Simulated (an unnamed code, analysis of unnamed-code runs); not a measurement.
## C_N in AlN (P6_3mc): charge-transition levels and formation energies

Wanted: the transition levels of a substitutional impurity in AlN (P6_3mc), from a cell of 96 host atoms with 1 N taken out and 1 C put in.

Calculated with the unnamed code; place-levels on r2SCAN runs: charge-transition levels and formation energies with image-charge correction and potential alignment at the atomic sites.

**1. Starting point**

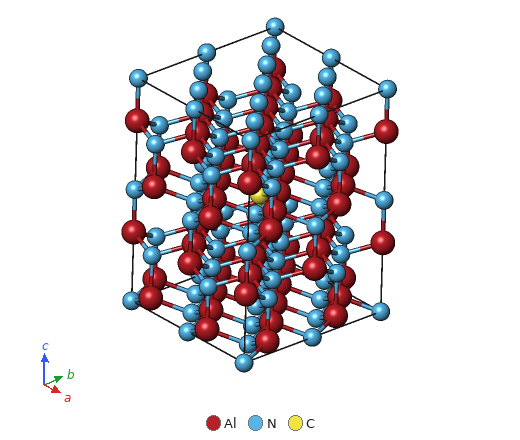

The starting structure, seen slightly off an axis (aluminium red, nitrogen blue, carbon yellow). Some periodic images of atoms are drawn too.

The cell holds 96 atoms: 48 Al, 47 N and 1 C. Cell: a = 10.762 Å, b = 10.762 Å, c = 9.957 Å, α = 90.0°, β = 90.0°, γ = 120.0°. It derives from AlN (space group P6_3mc). Nearest the centre at fractional (0.500, 0.667, 0.439): C82 at 0.00 Å, Al30 at 1.89 Å, Al77 at 1.89 Å, Al76 at 1.89 Å, Al73 at 1.90 Å, N33 at 3.07 Å, N45 at 3.07 Å, N80 at 3.07 Å.

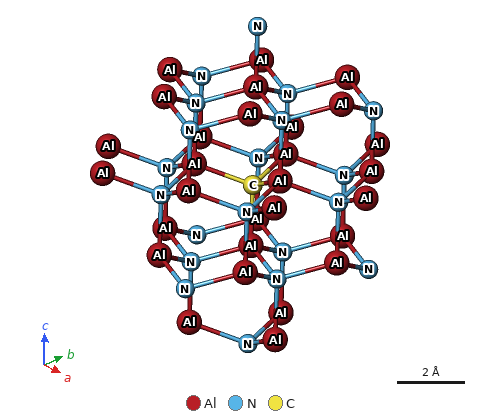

The atoms within 5 Å of the centre.

The host's dielectric constants go in as inputs: (4.50, 4.50, 4.73) for the electrons alone, (8.21, 8.21, 9.77) with the ions, from a response run on this crystal (DFPT, PBEsol) at that run's own cell.

The cell's shortest repeat is 10.0 Å.

**2. The runs of each charge state**

Levels follow from differences of total energies between charge states, each relaxed by itself.

Each atom starts 0.05 Å or so off its site in a random direction: a symmetric start keeps its symmetry, and would miss off-centre moves and Jahn–Teller distortions. Forces are taken at the zone centre alone. The cell holds 1 electron more than the neutral one, with a uniform background that keeps it neutral on the whole.

One of the inputs; charge, spin and start change from state to state.

File qm1.relax_smeared/input.yaml:

```yaml
crystal:
  lattice:
    - [4.66011046, 2.69051603, 0.0]
    - [-4.66011046, 2.69051603, 0.0]
    - [0.0, 0.0, 4.97845463]
  atoms:
    - { symbol: Al, position: [0.0, 0.33333333, 0.49718242] }
    - { symbol: Al, position: [0.33333333, 0.0, 0.49718242] }
    - { symbol: Al, position: [0.66666667, 0.66666667, 0.49718242] }
    - { symbol: Al, position: [0.0, 0.66666667, 0.99718242] }
    - { symbol: Al, position: [0.33333333, 0.33333333, 0.99718242] }
    - { symbol: Al, position: [0.66666667, 0.0, 0.99718242] }
    - { symbol: "N", position: [0.0, 0.66666667, 0.37881758] }
    - { symbol: "N", position: [0.33333333, 0.33333333, 0.37881758] }
    - { symbol: "N", position: [0.66666667, 0.0, 0.37881758] }
    - { symbol: "N", position: [0.0, 0.33333333, 0.87881758] }
    - { symbol: "N", position: [0.33333333, 0.0, 0.87881758] }
    - { symbol: "N", position: [0.66666667, 0.66666667, 0.87881758] }
  supercell: [2, 2, 2]
  defects: [{ substitution: { at: 81, symbol: C } }]
total_charge: -1
basis:
  ecutwfc: 500
  xc_grid: 2
hamiltonian:
  xc: r2scan
kpoints:
  mp_grid: { grid: [1, 1, 1] }
scf:
  occupations: { method: fermi_dirac, width: 0.01 }
  max_iter: 100
output:
  forces: true
  charged_corrections: { epsilon: [4.5, 4.5, 4.73], static_epsilon: [8.21, 8.21, 9.77] }
relax:
  f_tol: 0.01
  max_steps: 80
  random_displacement: { amplitude: 0.05, seed: 8 }
checkpoint:
  write: "../qm1.relax_smeared.run"
  compress: false
  write_wavefunctions: true
  write_every: 100000
```

On the command line:

```sh
$ dft run input.yaml --threads 4 --pin off --max-ram 7536MiB --backend cpu --events-out ev --progress --plain --runs-dir out
```

The run of this state that the levels use, under r2SCAN:

File qm1.point/input.yaml:

```yaml
crystal:
  checkpoint: "../qm1.relax_smeared.run"
  host: checkpoint
total_charge: -1
basis:
  ecutwfc: 500
  xc_grid: 2
hamiltonian:
  xc: r2scan
kpoints:
  mp_grid: { grid: [1, 1, 1] }
scf:
  occupations: { method: fermi_dirac, width: 0.01 }
  max_iter: 100
output:
  forces: true
  eigenvalues: true
  charged_corrections:
    epsilon: [4.5, 4.5, 4.73]
    static_epsilon: [8.21, 8.21, 9.77]
    defect_position: [0.5, 0.666667, 0.4395]
  eigenstates: { localisation: true }
  populations: true
  band_densities: [{ bands: [v1, v1] }, { bands: [c1, c1] }]
  write_density: true
  write_potential: true
  volumetric_format: npy
checkpoint:
  read: "../qm1.relax_smeared.run"
  write: "../qm1.point.run"
  compress: false
  write_wavefunctions: false
  write_every: 100000
```

Relaxations under r2SCAN at the zone centre alone; times on 4 threads of Intel Xeon Platinum 8259CL at 2.50GHz (Skylake/Cascade Lake), shared host:

```
charge  moment (μB)  occupations    outcome  steps  largest displacement against the far atoms (Å)     time
     0            1  fermi-dirac  converged     16                                            0.08  8.5 min
    −1            0  fermi-dirac  converged      6                                            0.08     78 s
```

Single points under r2SCAN at the zone centre alone; times on 4 threads of Intel Xeon Platinum 8259CL at 2.50GHz (Skylake/Cascade Lake), shared host:

```
charge  moment (μB)  occupations    outcome  time
     0            1  fermi-dirac  converged  42 s
    −1            0  fermi-dirac  converged  22 s
```

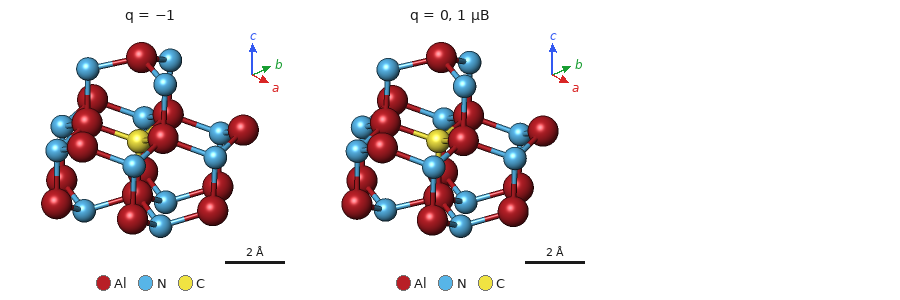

The structures near the centre after relaxation with r2SCAN, by charge.

Distances (Å) from C82 to the nearest atoms after relaxation with r2SCAN:

```
charge  moment (μB)       1.       2.       3.       4.       5.      6.
    −1            0  Al 1.89  Al 1.89  Al 1.89  Al 1.91  Al 2.98  N 3.09
     0            1  Al 1.92  Al 1.94  Al 1.94  Al 2.02  Al 2.98  N 3.02
```

**3. place-levels, r2SCAN**

A charged cell interacts with its images and the background, and its potential has another zero than the host's. place-levels removes the first by a point-charge model, screened by the static dielectric constant since the ions have relaxed around the charge, and the second by comparing potentials at atoms far from the defect.

The host is a run of the defect-free crystal in the same cutoffs, grids and k-points, so that basis and sampling errors cancel in part in the differences. Its band edges come from a run of the primitive cell that searches the zone for them. The host is run in a cell of 24 atoms on a matching mesh. Chemical potentials are energies per atom of N (N2 molecule) and C (diamond), run with the same functional and cutoff. Carbon is taken as diamond, which semilocal functionals can put about 0.1 eV an atom over graphite.

File levels.point.yaml:

```yaml
host:
  run: host.point.run
  levels_from: { run: edges.point.run }
states: [q0_M1.point.run, qm1.point.run]
geometry_from:
  q0_M1.point.run: q0_M1.relax_smeared.run
  qm1.point.run: qm1.relax_smeared.run
  host.point.run: host.relax.run
chemical_potentials:
  "N":
    energy: -384.812052
    dataset: "<sha256 of the dataset>"
  C:
    energy: -251.555749
    dataset: <sha256 of the dataset>
epsilon: [4.5, 4.5, 4.73]
static_epsilon: [8.21, 8.21, 9.77]
vertical:
  - { from: qm1.point.run, to: qm1.point_neutral.run }
```

On the command line:

```sh
$ dft place-levels levels.point.yaml -- --threads 4 --pin off --max-ram 7536MiB
```

Numbers of over 12 decimals in the logs are rounded to 6 here.

Log:

```text
[... repeated set-up lines and file paths are left out, and long positions are rounded to six places ...]
(0/-1) 1.230 eV above the valence edge, 3.650 eV under the conduction edge
formation energy of charge 0: +4.998 eV with the Fermi level at the valence edge
formation energy of charge -1: +6.227 eV with the Fermi level at the valence edge
vertical -1 to 0: no energy, since no alignment is typed
  the change from vertical[0].from (qm1.point.run) to vertical[0].to (qm1.point_neutral.run): by its potential at epsilon [4.5, 4.5, 4.73] it stands at 0.500 0.667 0.450, with an rms radius of about 2.5 Å (0.9 0.9 2.1 Å across the planes of the cell's [...]
  edges by r2scan of host.levels_from (edges.point.run), its mesh sampled to repeats of 29.87 Å (the valence edge -0.005 eV and the conduction edge -0.003 eV from those of the host's own run), gap 4.880 eV; the host is sampled to repeats of 9.96 Å
  the defect's cells are sampled to repeats of 9.96 Å, like sampling
  charge 0: +0.000 eV for its dipole among its images, +0.000 omitted
  charge -1: -44420.4889 eV with its correction of +0.238 eV, at epsilon [8.21, 8.21, 9.77], aligned at sites: -0.0014 eV, mean over 48 atomic sites at or beyond 4.98 Å from the host's site at [0.5000, 0.6667, 0.4394] by the defect at [0.5000, 0.6667, [...]
  of states[0] (q0_M1.point.run): its only k-point is the zone centre, where a defect's energies can be off by tenths of an eV or more: see "From the zone centre to a mesh" in the quickstart; stability_check_not_made
  of states[1] (qm1.point.run): it parts from the run at its places by a charge that spreads by about 2.1 Å along one vector (1.7 Å or more is wide), by its potential at epsilon [4.5, 4.5, 4.73], taken for that of held ions (one typed too small widens it), [...]
  of vertical[0].from (qm1.point.run): its only k-point is the zone centre, where a defect's energies can be off by tenths of an eV or more: see "From the zone centre to a mesh" in the quickstart; [...]
  of vertical[0].to (qm1.point_neutral.run): its only k-point is the zone centre, where a defect's energies can be off by tenths of an eV or more: see "From the zone centre to a mesh" in the quickstart; stability_check_not_made
```

The job ended after 0.44 s (4 threads of Intel Xeon Platinum 8259CL at 2.50GHz (Skylake/Cascade Lake), shared host).

Levels between the charges placed, in eV above the valence top:

```
        gap (eV)  (0/−1)
r2SCAN      4.88    1.23
```

Corrections by state:

```
charge  moment (μB)  image terms and alignment (eV)  band filling (eV)                               ε used  over the lowest of its charge, as the program ranks them, band filling apart (eV)
     0          1.0                           0.000                  -                                    -                                                                              0.000
    −1          0.0                           0.238                  -  principal values (8.21, 8.21, 9.77)                                                                              0.000
```

The charged structures listed were also run neutral, and place-levels reads from each pair, by the potential or the spins, how wide the charge is by which they differ; that can be the carrier of either run.

```
charge  rms radius (Å)  spread where it is widest against the cell (Å)  wide from (Å)  reading
    −1             2.5                                            2.11           1.72     wide
```

The neutral runs of these pairs need not share the spin of the lowest neutral state, and very wide values only mean spread over the cell.

From the program's caveats on the states, each cut to its opening words:

- charge 0 (1 μB), −1: its only k-point is the zone centre, where a defect's energies can be off by tenths of an eV or more
- charge 0 (1 μB): flagged: stability check not made
- charge −1: it parts from the run at its places by a charge that spreads by about 2.1 Å along one vector (1.7 Å or more is wide), by its potential at epsilon [4.5, 4.5, [...]

The host's formation energy from the elements is -1.629 eV per atom; it sets how far the chemical potentials can move.

Limit set by the element alone; other compounds of these elements are not counted. Chemical potentials from the elements' reference states: Al 0.00 eV, N -3.26 eV, C 0.00 eV. Formation energy by charge state (Al-rich; gap 4.88 eV):

```
charge  at valence top (eV)  at conduction bottom (eV)  correction included (eV)
     0                 1.74                       1.74                      0.00
    −1                 2.97                      -1.91                      0.24
```

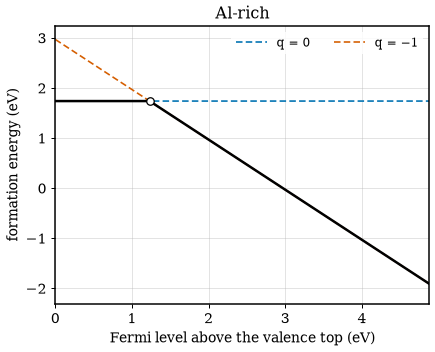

Formation energy against Fermi level; the thick line follows the lowest charge state and circles mark the transition levels.

Limit set by the element alone; other compounds of these elements are not counted. Chemical potentials from the elements' reference states: N 0.00 eV, Al -3.26 eV, C 0.00 eV. Formation energy by charge state (N-rich; gap 4.88 eV):

```
charge  at valence top (eV)  at conduction bottom (eV)  correction included (eV)
     0                 5.00                       5.00                      0.00
    −1                 6.23                       1.35                      0.24
```

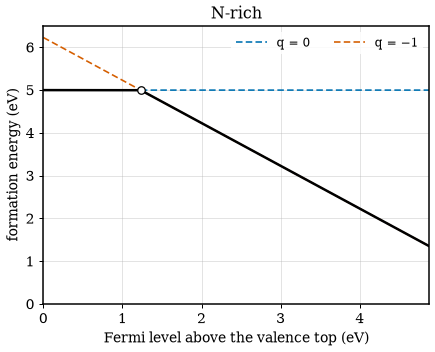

Formation energy against Fermi level; the thick line follows the lowest charge state and circles mark the transition levels.

**4. What came out**

```json
{
  "gap of the host": "4.88 eV (r2SCAN)",
  "level (0/minus 1)": "1.23 eV above the valence top",
  "lowest of the charges placed, just above the valence top (0.02 eV)": "0",
  "lowest of the charges placed, just below the conduction bottom (0.02 eV)": "−1",
  "lowest formation energy at mid-gap of the charges run, Al-rich": "0.53 eV",
  "lowest formation energy at mid-gap of the charges run, N-rich": "3.79 eV"
}
```

Of the charges placed (−1 and 0), the lowest changes at 1.23 eV (0/−1) above the valence top, in a gap of 4.88 eV. Charges above 0 and below −1 were not placed, so these runs say nothing of levels that involve them. States placed: 0 at 1 μB; −1 at 0 μB. Other spin states or structures, where not listed, weren't placed. C is taken at its element; compounds, which aren't counted here, bound the chemical potentials and would shift these formation energies. Keep in mind: sampling at the zone centre alone can move energies of charged and open-shell states by tenths of an eV or more in cells of this size; r2SCAN makes the gap too small and tends to spread out bound carriers; where a gas molecule sets a chemical potential or the host's formation energy, its binding is uncorrected.

[Logs are printed without paths, hosts, clocks, repeated set-up lines and the standing remarks that a program may print on its own settings, such as how far it seeks lower states.]

[Hosts, paths, dates, database ids (printed as entryN), source tags and the programs' standing remarks are cut or masked in the printed files.]

[Where a table of states has a column of steps, it counts the stored structures, which are thinned; the runs took as many ionic steps or more.]

[A defect's name tells the site on which it was built; relaxed atoms can leave that site.]

[For some hosts the program warned that the k-mesh of the response run may be too coarse for force constants and the static dielectric constant; such warnings are not shown here.]
